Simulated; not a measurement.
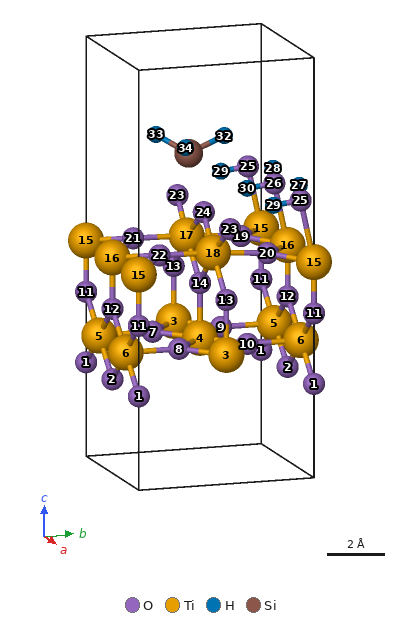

Figure 1. The structure as given in the input (ball-and-stick view of the cell of the calculation, with the vacuum cut short, seen slightly off an axis; atoms are numbered from 1 in the order of the input). An atom can appear more than once, as a periodic image.

**Geometry relaxation of Ti₈SiH₇O₁₈ (part 1 of 4)**

The run: geometry relaxation of Ti₈SiH₇O₁₈ (slab, 34 atoms in the cell). Method and program: DFT PBE+D3(BJ), scalar-relativistic, plane waves, PAW, spin-polarised.

The structure derives from an entry of the Crystallography Open Database. The input holds or restrains some coordinates. Forces given for the steps count only the free coordinates. It belongs to a series of runs on one base structure; here: 1 SiH3 a cell, anchor, over a hollow H-H-H site. Figures and captions count atoms from 1; the log counts them from 0 in places.

Input:
```yaml
crystal:
  lattice:
    - [5.9085268334, 0.0, 0.0]
    - [0.0, 6.5169368715, 0.0]
    - [0.0, 0.0, 25.7979198337]
  atoms:
    - { symbol: O, position: [0.0, 0.0, 0.3101025219] }
    - { symbol: O, position: [0.5, 0.0, 0.3101025219] }
    - { symbol: Ti, position: [0.0, 0.5, 0.3595192301] }
    - { symbol: Ti, position: [0.5, 0.5, 0.3595192301] }
    - { symbol: Ti, position: [0.25, 0.0, 0.3595192301] }
    - { symbol: Ti, position: [0.75, 0.0, 0.3595192301] }
    - { symbol: O, position: [0.25, 0.3043792196, 0.3595192301] }
    - { symbol: O, position: [0.75, 0.3043792196, 0.3595192301] }
    - { symbol: O, position: [0.25, 0.6956207804, 0.3595192301] }
    - { symbol: O, position: [0.75, 0.6956207804, 0.3595192301] }
    - { symbol: O, position: [0.0, 0.0, 0.4089359383] }
    - { symbol: O, position: [0.5, 0.0, 0.4089359383] }
    - { symbol: O, position: [0.0, 0.5, 0.4364099318] }
    - { symbol: O, position: [0.5, 0.5, 0.4364099318] }
    - { symbol: Ti, position: [0.0035075114, -0.0013627919, 0.4809862014] }
    - { symbol: Ti, position: [0.5035075114, -0.0013627919, 0.4809862014] }
    - { symbol: Ti, position: [0.2512504772, 0.4981728107, 0.4910939584] }
    - { symbol: Ti, position: [0.7512504772, 0.4981728107, 0.4910939584] }
    - { symbol: O, position: [0.2495162501, 0.8092166612, 0.4847396501] }
    - { symbol: O, position: [0.7495162501, 0.8092166612, 0.4847396501] }
    - { symbol: O, position: [0.250786722, 0.1929959693, 0.4924461259] }
    - { symbol: O, position: [0.750786722, 0.1929959693, 0.4924461259] }
    - { symbol: O, position: [0.0002927641, 0.5212575809, 0.5352088859] }
    - { symbol: O, position: [0.5002927641, 0.5212575809, 0.5352088859] }
    - { symbol: O, position: [0.0036259164, -0.0771814648, 0.5686831193] }
    - { symbol: O, position: [0.5036259164, -0.0771814648, 0.5686831193] }
    - { symbol: H, position: [0.8539865111, -0.0399102425, 0.5821355534] }
    - { symbol: H, position: [0.3539865111, -0.0399102425, 0.5821355534] }
    - { symbol: H, position: [0.9976820618, 0.7702975349, 0.5642832023] }
    - { symbol: H, position: [0.4976820618, 0.7702975349, 0.5642832023] }
    - { symbol: Si, position: [0.2831168782, 0.5002282758, 0.6077190114], spin: 1.0 }
    - { symbol: H, position: [0.2531711268, 0.7133525436, 0.6274729302] }
    - { symbol: H, position: [0.0945131628, 0.3701534937, 0.6274729302] }
    - { symbol: H, position: [0.5016663451, 0.41717879, 0.6274729302] }
basis:
  ecutwfc: 420
kpoints:
  mp_grid: { grid: [3, 3, 1] }
hamiltonian:
  xc: pbe
  dispersion: d3bj
scf:
  occupations: { method: gaussian, width: 0.05 }
output:
  forces: true
  eigenvalues: true
  populations: true
  write_density: true
  write_potential: true
  elf: true
  volumetric_format: npy
magnetization:
  spin_polarized: true
relax:
  adjacent_minimum: "off"
  f_tol: 0.04
  max_steps: 100
  constraints: [{ sites: [0, 1, 2, 3, 4, 5, 6, 7, 8, 9, 10, 11, 12, 13] }]
efield:
  axis: 3
  dipole_correction: true
  ramp_width: 0.04
```

Launch command:
```bash
dft run input.yaml --threads 8 --pin off --max-ram 20480MiB --backend cpu --events-out ev --progress --plain --runs-dir out
```

What the program printed:
```
Engine: dft, x86_64-unknown-linux-gnu
Pseudopotentials: kind: paw
Pseudopotential: O, paw, valence charge 6, recommended cutoff 420 eV (normal), O.paw
Pseudopotential: Ti, paw, valence charge 12, recommended cutoff 420 eV (normal), Ti.paw
Pseudopotential: H, paw, valence charge 1, recommended cutoff 420 eV (normal), H.paw
Pseudopotential: Si, paw, valence charge 4, recommended cutoff 420 eV (normal), Si.paw
Functional definition: PBE
  parameter kappa = 0.804
  parameter beta = 0.06672455060314922
  exchange = pbe_x(kappa = kappa, mu = beta*pi^2/3)
  correlation = pbe_c(beta = beta)
Crystal: 34 atoms, lattice volume = 993.362 Å³
Basis set: ecut = 420 eV, 19385 PW (Γ), exchange–correlation on 80×90×360 points (8 copies of the dense FFT grid, shifted against one another)
Bands: 142, of which v1, the nominal top of the filled ones, is band 108 counted from 1 (107 counted from 0)
Symmetry: 1 space group operations
k-points: 5 of 9 (time reversal used)
Non-local potential: O, projectors of the file, l = 0: 2, l = 1: 2, l = 2: 1
Non-local potential: Ti, projectors of the file, l = 0: 3, l = 1: 2, l = 2: 3, l = 3: 1
Non-local potential: H, projectors of the file, l = 0: 2, l = 1: 1
Non-local potential: Si, projectors of the file, l = 0: 2, l = 1: 2, l = 2: 2
PAW form: soft (Blöchl's): semilocal exchange-correlation on the pseudo side does not see the compensation charge
PAW one-centre angular grid: O, 110 points (default); XC on 64 Gauss nodes
PAW one-centre angular grid: Ti, 590 points (default); XC on 64 Gauss nodes
PAW one-centre angular grid: H, 110 points (default); XC on 64 Gauss nodes
PAW one-centre angular grid: Si, 110 points (default); XC on 64 Gauss nodes
Initial density: superposition of atomic densities (neutral atoms: chi_scale 0, normalization atom)
Starting moments: Σ|m| = 1 μB on 1 of 34 sites
Initial wavefunctions: pseudopotential atomic-orbital guess
Functional: x = pbe(κ = 0.804, μ = 0.2195149727645171), c = pbe(β = 0.06672455060314922)
SCF iter   1: F=—  HF=-31032.322635 eV  |F-HF|=—  |Δ(HF+E_count)|=         —  Δρ=6.25e-2 (↑6.21e-2 ↓6.25e-2)  dr2=1.67e2  dr2_m=6.08e-2  M=0.183 μB ∫|m|=0.279 μB  β_m=0.37  ethr=3.10e-3  p=0.000 e·Å  D=1.40e-6 V/Å  ΔV_dip=-0.00 eV  dr2_dipole=1.12e0  V_vac-E_F(+/−)=5.84/5.84 eV  ⟨swp⟩=8.0  Hψ=5949  notcnv=0  defer=11
Mixer restart at iter 1: flushing history
efield: sawtooth ramp at fractional position 0.9488 (placed from the atoms, in the widest stretch of the axis that holds none; the zero of the levels goes with the place), width 0.0400; the density the first Hamiltonian is built on has a dipole p = 0.000 e·Å; the dipole correction subtracts the counter field D = 1.40e-6 V/Å, which shifts the + side's vacuum level by -0.00 eV against the − side's; the planar-averaged density in the ramp window peaks in size at 1.3e-6 e/Å³
preconditioner: auto → LDOS  [metal: Δε(μ)=0.019 eV  Ē_g=9.779 eV  σ=0.050 eV  W_gap=0.21  n_scr=142 (ndim 8)  ℏωp=12.6 eV  f_vac=0.611  D(μ)=15.78/eV (n_scr^D=84)]
spin=Collinear: LDOS preconditioning applied to the charge; magnetization (m = ρ↑ − ρ↓) channel mixes plain (no charge-response kernel on spin).
SCF iter   2: F=—  HF=-31000.260465 eV  |F-HF|=—  |Δ(HF+E_count)|=    3.21e1  Δρ=3.01e-2 (↑2.99e-2 ↓3.01e-2)  dr2=4.36e1  dr2_m=2.56e-2  M=0.167 μB ∫|m|=0.253 μB  β_m=0.39  ethr=3.10e-3  p=0.231 e·Å  D=4.20e-2 V/Å  ΔV_dip=-1.08 eV  dr2_dipole=3.34e-1  V_vac-E_F(+/−)=4.90/5.98 eV  ⟨swp⟩=3.3  Hψ=3372  notcnv=0  defer=248
density mixer auto → msr1: a metal under ldos (density of states about μ 1.10 of a free-electron gas's, 142 screened modes)
SCF iter   3: F=—  HF=-30991.652584 eV  |F-HF|=—  |Δ(HF+E_count)|=    8.61e0  Δρ=1.25e-2 (↑1.25e-2 ↓1.25e-2)  dr2=5.05e0  dr2_m=5.56e-3  M=0.253 μB ∫|m|=0.316 μB  β_m=0.42  ethr=3.10e-3  p=0.302 e·Å  D=5.50e-2 V/Å  ΔV_dip=-1.42 eV  dr2_dipole=4.95e-1  V_vac-E_F(+/−)=3.79/5.21 eV  ⟨swp⟩=3.1  Hψ=2657  notcnv=0  defer=258
SCF iter   4: F=—  HF=-30991.426050 eV  |F-HF|=—  |Δ(HF+E_count)|=   2.27e-1  Δρ=8.80e-3 (↑8.62e-3 ↓8.80e-3)  dr2=3.56e0  dr2_m=3.54e-3  M=0.379 μB ∫|m|=0.415 μB  β_m=0.43  ethr=2.35e-3  p=0.425 e·Å  D=7.75e-2 V/Å  ΔV_dip=-2.00 eV  dr2_dipole=3.31e-2  V_vac-E_F(+/−)=3.49/5.49 eV  ⟨swp⟩=2.0  Hψ=2318  notcnv=0  defer=261
SCF iter   5: F=—  HF=-30991.373208 eV  |F-HF|=—  |Δ(HF+E_count)|=   5.28e-2  Δρ=5.25e-3 (↑4.82e-3 ↓5.25e-3)  dr2=1.55e0  dr2_m=5.78e-3  M=0.545 μB ∫|m|=0.577 μB  β_m=0.40  ethr=1.66e-3  p=0.344 e·Å  D=6.26e-2 V/Å  ΔV_dip=-1.62 eV  dr2_dipole=1.89e-1  V_vac-E_F(+/−)=3.31/4.92 eV  ⟨swp⟩=2.1  Hψ=2321  notcnv=0  defer=260
SCF iter   6: F=—  HF=-30991.254806 eV  |F-HF|=—  |Δ(HF+E_count)|=   1.18e-1  Δρ=2.04e-3 (↑1.68e-3 ↓2.04e-3)  dr2=1.65e-1  dr2_m=9.56e-3  M=0.716 μB ∫|m|=0.761 μB  β_m=0.55  ethr=7.21e-4  p=0.417 e·Å  D=7.60e-2 V/Å  ΔV_dip=-1.96 eV  dr2_dipole=1.06e-2  V_vac-E_F(+/−)=3.19/5.15 eV  ⟨swp⟩=2.0  Hψ=1770  notcnv=0  defer=262
SCF iter   7: F=—  HF=-30991.293838 eV  |F-HF|=—  |Δ(HF+E_count)|=         —  Δρ=1.95e-3 (↑1.95e-3 ↓1.36e-3)  dr2=1.63e-1  dr2_m=1.04e-2  M=0.888 μB ∫|m|=0.958 μB  β_m=0.55  ethr=7.69e-5  p=0.441 e·Å  D=8.03e-2 V/Å  ΔV_dip=-2.07 eV  dr2_dipole=3.40e-2  V_vac-E_F(+/−)=3.26/5.33 eV  ⟨swp⟩=2.0  Hψ=2075  notcnv=0  defer=262
SCF iter   8: F=—  HF=-30991.299025 eV  |F-HF|=—  |Δ(HF+E_count)|=   5.19e-3  Δρ=1.57e-3 (↑1.57e-3 ↓1.28e-3)  dr2=1.50e-1  dr2_m=3.61e-3  M=0.897 μB ∫|m|=0.976 μB  β_m=0.51  ethr=7.60e-5  p=0.429 e·Å  D=7.82e-2 V/Å  ΔV_dip=-2.02 eV  dr2_dipole=2.99e-2  V_vac-E_F(+/−)=3.33/5.34 eV  ⟨swp⟩=2.0  Hψ=2286  notcnv=0  defer=262
SCF iter   9: F=—  HF=-30991.297342 eV  |F-HF|=—  |Δ(HF+E_count)|=   1.68e-3  Δρ=1.32e-3 (↑1.32e-3 ↓1.21e-3)  dr2=1.06e-1  dr2_m=1.99e-3  M=0.886 μB ∫|m|=0.966 μB  β_m=0.44  ethr=6.97e-5  p=0.425 e·Å  D=7.74e-2 V/Å  ΔV_dip=-2.00 eV  dr2_dipole=1.88e-2  V_vac-E_F(+/−)=3.35/5.35 eV  ⟨swp⟩=2.0  Hψ=2100  notcnv=0  defer=262
SCF iter  10: F=—  HF=-30991.288703 eV  |F-HF|=—  |Δ(HF+E_count)|=   8.64e-3  Δρ=4.89e-4 (↑4.50e-4 ↓4.89e-4)  dr2=9.80e-3  dr2_m=5.43e-4  M=0.867 μB ∫|m|=0.956 μB  β_m=0.50  ethr=4.91e-5  p=0.409 e·Å  D=7.44e-2 V/Å  ΔV_dip=-1.92 eV  dr2_dipole=2.19e-3  V_vac-E_F(+/−)=3.43/5.35 eV  ⟨swp⟩=2.0  Hψ=2078  notcnv=0  defer=262
SCF iter  11: F=—  HF=-30991.290209 eV  |F-HF|=—  |Δ(HF+E_count)|=   1.51e-3  Δρ=3.73e-4 (↑3.73e-4 ↓3.21e-4)  dr2=3.52e-3  dr2_m=5.71e-4  M=0.883 μB ∫|m|=0.984 μB  β_m=0.58  ethr=4.56e-6  p=0.401 e·Å  D=7.31e-2 V/Å  ΔV_dip=-1.88 eV  dr2_dipole=2.40e-4  V_vac-E_F(+/−)=3.49/5.38 eV  ⟨swp⟩=2.0  Hψ=2029  notcnv=0  defer=262
SCF iter  12: F=—  HF=-30991.290921 eV  |F-HF|=—  |Δ(HF+E_count)|=   7.12e-4  Δρ=3.77e-4 (↑3.77e-4 ↓1.58e-4)  dr2=3.03e-3  dr2_m=4.13e-4  M=0.897 μB ∫|m|=1.008 μB  β_m=0.70  ethr=1.64e-6  p=0.395 e·Å  D=7.20e-2 V/Å  ΔV_dip=-1.86 eV  dr2_dipole=1.92e-4  V_vac-E_F(+/−)=3.51/5.37 eV  ⟨swp⟩=2.0  Hψ=2029  notcnv=0  defer=262
SCF iter  13: F=—  HF=-30991.291404 eV  |F-HF|=—  |Δ(HF+E_count)|=   4.83e-4  Δρ=1.94e-4 (↑1.93e-4 ↓1.94e-4)  dr2=1.09e-3  dr2_m=1.05e-4  M=0.921 μB ∫|m|=1.042 μB  β_m=0.64  ethr=1.41e-6  p=0.394 e·Å  D=7.19e-2 V/Å  ΔV_dip=-1.85 eV  dr2_dipole=6.51e-6  V_vac-E_F(+/−)=3.51/5.37 eV  ⟨swp⟩=2.0  Hψ=2104  notcnv=0  defer=262
SCF iter  14: F=—  HF=-30991.291448 eV  |F-HF|=—  |Δ(HF+E_count)|=   4.44e-5  Δρ=1.51e-4 (↑1.51e-4 ↓1.47e-4)  dr2=6.71e-4  dr2_m=6.42e-5  M=0.934 μB ∫|m|=1.061 μB  β_m=0.57  ethr=5.06e-7  p=0.395 e·Å  D=7.19e-2 V/Å  ΔV_dip=-1.86 eV  dr2_dipole=2.74e-5  V_vac-E_F(+/−)=3.52/5.38 eV  ⟨swp⟩=2.0  Hψ=2177  notcnv=0  defer=262
SCF iter  15: F=—  HF=-30991.291521 eV  |F-HF|=—  |Δ(HF+E_count)|=   7.27e-5  Δρ=1.19e-4 (↑1.19e-4 ↓1.09e-4)  dr2=6.09e-4  dr2_m=3.16e-5  M=0.944 μB ∫|m|=1.078 μB  β_m=0.47  ethr=3.12e-7  p=0.391 e·Å  D=7.12e-2 V/Å  ΔV_dip=-1.84 eV  dr2_dipole=4.00e-5  V_vac-E_F(+/−)=3.53/5.37 eV  ⟨swp⟩=2.0  Hψ=2102  notcnv=0  defer=262
SCF iter  16: F=—  HF=-30991.291514 eV  |F-HF|=—  |Δ(HF+E_count)|=   7.40e-6  Δρ=9.73e-5 (↑9.73e-5 ↓5.30e-5)  dr2=2.10e-4  dr2_m=2.18e-5  M=0.947 μB ∫|m|=1.084 μB  β_m=0.41  ethr=2.83e-7  p=0.392 e·Å  D=7.14e-2 V/Å  ΔV_dip=-1.84 eV  dr2_dipole=4.00e-6  V_vac-E_F(+/−)=3.53/5.38 eV  ⟨swp⟩=2.0  Hψ=2076  notcnv=0  defer=262
SCF iter  17: F=—  HF=-30991.291511 eV  |F-HF|=—  |Δ(HF+E_count)|=   2.67e-6  Δρ=4.73e-5 (↑4.73e-5 ↓2.94e-5)  dr2=5.18e-5  dr2_m=8.11e-6  M=0.952 μB ∫|m|=1.092 μB  β_m=0.43  ethr=9.75e-8  p=0.392 e·Å  D=7.13e-2 V/Å  ΔV_dip=-1.84 eV  dr2_dipole=6.01e-6  V_vac-E_F(+/−)=3.53/5.37 eV  ⟨swp⟩=2.0  Hψ=1969  notcnv=0  defer=262
SCF iter  18: F=—  HF=-30991.291515 eV  |F-HF|=—  |Δ(HF+E_count)|=   4.00e-6  Δρ=2.99e-5 (↑2.99e-5 ↓2.68e-5)  dr2=3.34e-5  dr2_m=1.81e-6  M=0.955 μB ∫|m|=1.098 μB  β_m=0.42  ethr=2.41e-8  p=0.392 e·Å  D=7.13e-2 V/Å  ΔV_dip=-1.84 eV  dr2_dipole=4.29e-7  V_vac-E_F(+/−)=3.53/5.37 eV  ⟨swp⟩=2.0  Hψ=2357  notcnv=0  defer=262
SCF iter  19: F=—  HF=-30991.291520 eV  |F-HF|=—  |Δ(HF+E_count)|=   5.49e-6  Δρ=2.13e-5 (↑2.13e-5 ↓1.87e-5)  dr2=1.69e-5  dr2_m=9.55e-7  M=0.956 μB ∫|m|=1.100 μB  β_m=0.41  ethr=1.55e-8  p=0.392 e·Å  D=7.14e-2 V/Å  ΔV_dip=-1.84 eV  dr2_dipole=6.44e-7  V_vac-E_F(+/−)=3.53/5.37 eV  ⟨swp⟩=2.0  Hψ=2011  notcnv=0  defer=262
SCF iter  20: F=—  HF=-30991.291525 eV  |F-HF|=—  |Δ(HF+E_count)|=   4.50e-6  Δρ=1.40e-5 (↑1.40e-5 ↓1.09e-5)  dr2=4.63e-6  dr2_m=7.84e-7  M=0.956 μB ∫|m|=1.100 μB  β_m=0.47  ethr=7.87e-9  p=0.392 e·Å  D=7.14e-2 V/Å  ΔV_dip=-1.84 eV  dr2_dipole=2.94e-7  V_vac-E_F(+/−)=3.53/5.37 eV  ⟨swp⟩=2.0  Hψ=2014  notcnv=0  defer=262
SCF iter  21: F=—  HF=-30991.291528 eV  |F-HF|=—  |Δ(HF+E_count)|=   2.61e-6  Δρ=1.33e-5 (↑1.33e-5 ↓6.58e-6)  dr2=4.87e-6  dr2_m=5.72e-7  M=0.956 μB ∫|m|=1.101 μB  β_m=0.74  ethr=2.15e-9  p=0.392 e·Å  D=7.14e-2 V/Å  ΔV_dip=-1.84 eV  dr2_dipole=5.65e-7  V_vac-E_F(+/−)=3.53/5.37 eV  ⟨swp⟩=19.4  Hψ=13924  notcnv=0
SCF iter  22: F=—  HF=-30991.291529 eV  |F-HF|=—  |Δ(HF+E_count)|=   1.51e-6  Δρ=1.20e-5 (↑1.20e-5 ↓6.70e-6)  dr2=5.87e-6  dr2_m=2.20e-7  M=0.957 μB ∫|m|=1.102 μB  β_m=0.66  ethr=2.15e-9  p=0.392 e·Å  D=7.14e-2 V/Å  ΔV_dip=-1.84 eV  dr2_dipole=8.60e-7  V_vac-E_F(+/−)=3.53/5.37 eV  ⟨swp⟩=12.8  Hψ=10022  notcnv=0
SCF iter  23: F=-30991.291529 eV  HF=-30991.291529 eV  |F-HF|=4.99e-8  |Δ(HF+E_count)|=   4.87e-8  Δρ=4.29e-6 (↑4.18e-6 ↓4.29e-6)  dr2=5.63e-7  dr2_m=4.72e-8  M=0.958 μB ∫|m|=1.103 μB  ethr=2.15e-9  p=0.392 e·Å  D=7.15e-2 V/Å  ΔV_dip=-1.84 eV  dr2_dipole=2.60e-10  V_vac-E_F(+/−)=3.53/5.37 eV  ⟨swp⟩=12.6  Hψ=9834  notcnv=0
SCF 1 converged in 23 iterations: F = -30991.291529 eV  dr2 = 5.63e-7
  greatest PAW one-centre occupation: 0.999 electrons in one spin orbital (limit 2), on the Ti atom at site 16 (counted from 0), in its partial waves of l = 0
relax step   1: F+E_penalty+E_count = -30991.29152903 eV  Δ(F+E_penalty+E_count) = +0.000e0 eV  max|allowed force component| = 2.430e0 eV/Å  Δτ_max = 0.0000 Å  (23 SCF iters, dr2 threshold 4.00e-5 eV, accepted)
Initial density: handed on by an earlier stage of this run
Starting moments: Σ|m| = 1 μB on 1 of 34 sites; this step starts from the density that it was given
Initial wavefunctions: those handed on with the density
iter 1 solved again at ethr=1.90e-4 eV; its pass at ethr=3.10e-3 eV (dr2=4.09e-1 eV) is discarded
```

Run time: the PBE+D3(BJ) relaxation behind this (34 atoms in its input) took 7.7 min on 8 threads of Intel Xeon Platinum 8375C (Ice Lake), with a peak memory of 5.3 GiB. The host was shared with other jobs. The program was a development build.
